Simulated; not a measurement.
**Ionisation of Eu: one atom, several choices of exchange strength α**

Aim: the ionisation energy of Eu ([Xe] 4f7 6s2) to Eu⁺ ([Xe] 4f7 6s1) for each choice of exchange strength α, and which comes nearest the tabulated value.

Program: a radial shooting solver on a logarithmic mesh, Libxc functionals. Level of theory: Dirac Kohn-Sham, spin-unpolarised, spherical densities, finite nucleus; open shells fill j = l - 1/2 first. These are calculated values, not measurements, unless marked.

**1. The atom as given**

- element: europium (Z = 63)
- charge: 0
- electrons: 63
- configuration: [Xe] 4f7 6s2
- ion: Eu⁺, [Xe] 4f7 6s1
- choices: α = 0.625; α = 0.656; α = 0.667; α = 0.706; α = 0.77; α = 0.851; α = 0.863; α = 0.887

**2. α = 0.625: Eu**

Settings of this run:

```text
Z 63
configuration [Xe] 4f7 6s2
relativity Dirac
functional xalpha 0.625
spin unpolarised
j_filling energy
nucleus finite rms 5.1115 fm
c 137.035999084
```

**3. α = 0.625: Eu⁺**

Changes since step 2:

```diff
@@ -1,3 +1,3 @@
 Z 63
-configuration [Xe] 4f7 6s2
+configuration [Xe] 4f7 6s1
 relativity Dirac
```

**4. α = 0.656: Eu**

Settings of this run:

```text
Z 63
configuration [Xe] 4f7 6s2
relativity Dirac
functional xalpha 0.656
spin unpolarised
j_filling energy
nucleus finite rms 5.1115 fm
c 137.035999084
```

**5. α = 0.656: Eu⁺**

Changes since step 4:

```diff
@@ -1,3 +1,3 @@
 Z 63
-configuration [Xe] 4f7 6s2
+configuration [Xe] 4f7 6s1
 relativity Dirac
```

**6. α = 0.667: Eu**

Settings of this run:

```text
Z 63
configuration [Xe] 4f7 6s2
relativity Dirac
functional xalpha 0.667
spin unpolarised
j_filling energy
nucleus finite rms 5.1115 fm
c 137.035999084
```

**7. α = 0.667: Eu⁺**

Changes since step 6:

```diff
@@ -1,3 +1,3 @@
 Z 63
-configuration [Xe] 4f7 6s2
+configuration [Xe] 4f7 6s1
 relativity Dirac
```

**8. α = 0.706: Eu**

Settings of this run:

```text
Z 63
configuration [Xe] 4f7 6s2
relativity Dirac
functional xalpha 0.706
spin unpolarised
j_filling energy
nucleus finite rms 5.1115 fm
c 137.035999084
```

**9. α = 0.706: Eu⁺**

Changes since step 8:

```diff
@@ -1,3 +1,3 @@
 Z 63
-configuration [Xe] 4f7 6s2
+configuration [Xe] 4f7 6s1
 relativity Dirac
```

**10. α = 0.77: Eu**

Settings of this run:

```text
Z 63
configuration [Xe] 4f7 6s2
relativity Dirac
functional xalpha 0.77
spin unpolarised
j_filling energy
nucleus finite rms 5.1115 fm
c 137.035999084
```

**11. α = 0.77: Eu⁺**

Changes since step 10:

```diff
@@ -1,3 +1,3 @@
 Z 63
-configuration [Xe] 4f7 6s2
+configuration [Xe] 4f7 6s1
 relativity Dirac
```

**12. α = 0.851: Eu**

Settings of this run:

```text
Z 63
configuration [Xe] 4f7 6s2
relativity Dirac
functional xalpha 0.851
spin unpolarised
j_filling energy
nucleus finite rms 5.1115 fm
c 137.035999084
```

**13. α = 0.851: Eu⁺**

Changes since step 12:

```diff
@@ -1,3 +1,3 @@
 Z 63
-configuration [Xe] 4f7 6s2
+configuration [Xe] 4f7 6s1
 relativity Dirac
```

**14. α = 0.863: Eu**

Settings of this run:

```text
Z 63
configuration [Xe] 4f7 6s2
relativity Dirac
functional xalpha 0.863
spin unpolarised
j_filling energy
nucleus finite rms 5.1115 fm
c 137.035999084
```

**15. α = 0.863: Eu⁺**

Changes since step 14:

```diff
@@ -1,3 +1,3 @@
 Z 63
-configuration [Xe] 4f7 6s2
+configuration [Xe] 4f7 6s1
 relativity Dirac
```

**16. α = 0.887: Eu**

Settings of this run:

```text
Z 63
configuration [Xe] 4f7 6s2
relativity Dirac
functional xalpha 0.887
spin unpolarised
j_filling energy
nucleus finite rms 5.1115 fm
c 137.035999084
```

**17. α = 0.887: Eu⁺**

Changes since step 16:

```diff
@@ -1,3 +1,3 @@
 Z 63
-configuration [Xe] 4f7 6s2
+configuration [Xe] 4f7 6s1
 relativity Dirac
```

What does the calculation give? Wanted: for each run, exchange strength α; E(Eu); Δ-SCF; −ε(HOMO); <r> HOMO; error.

**Answer**, as computed:

```csv
exchange strength α,E(Eu) (hartree),Δ-SCF (eV),−ε(HOMO) (eV),<r> HOMO (bohr),error (eV)
α = 0.625,-10823.4964,5.184,0.496,1.029,-0.49
α = 0.656,-10834.1545,5.321,1.004,1.011,-0.35
α = 0.667,-10837.9391,5.370,1.191,1.005,-0.30
α = 0.706,-10851.3686,5.547,1.883,0.9873,-0.12
α = 0.77,-10873.4452,5.848,3.099,0.9622,+0.18
α = 0.851,-10901.4538,6.245,3.756,4.122,+0.57
α = 0.863,-10905.6096,6.305,3.812,4.109,+0.63
α = 0.887,-10913.9263,6.426,3.925,4.082,+0.76
```

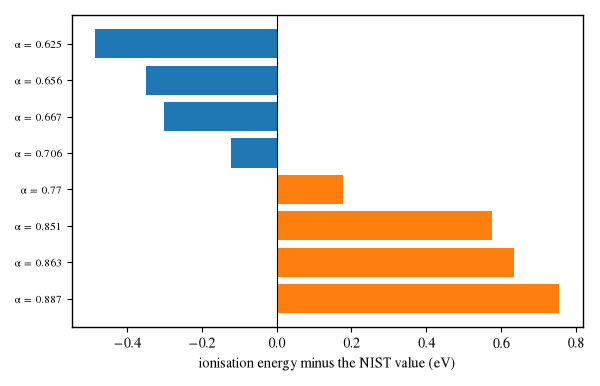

Each choice against the tabulated value.

What this shows: The NIST Atomic Spectra Database lists 5.670 eV (measured). The smallest miss is that of α = 0.706 (-0.12 eV), the largest that of α = 0.887 (+0.76 eV). The ionisation energies span 1.24 eV, the total energies of Eu 2461 eV: most of the change in the total cancels in the difference. α = 2/3 is LDA exchange; there is no correlation term. The tabulated value is met near α = 0.73. Spin polarisation and multiplet splitting are left out, so open shells lie too high by an amount that depends on their filling. The highest level changes shell from one choice to another, so −ε(HOMO) and Δ-SCF need not concern the same electron.

**Sources of the measured values.**

NIST Atomic Spectra Database reports: ionisation energy of Eu 5.67038 eV.

Timing: 16 timed runs behind this took 0.1 to 0.18 s of wall time each (median 0.12 s), on one thread (processor not recorded).
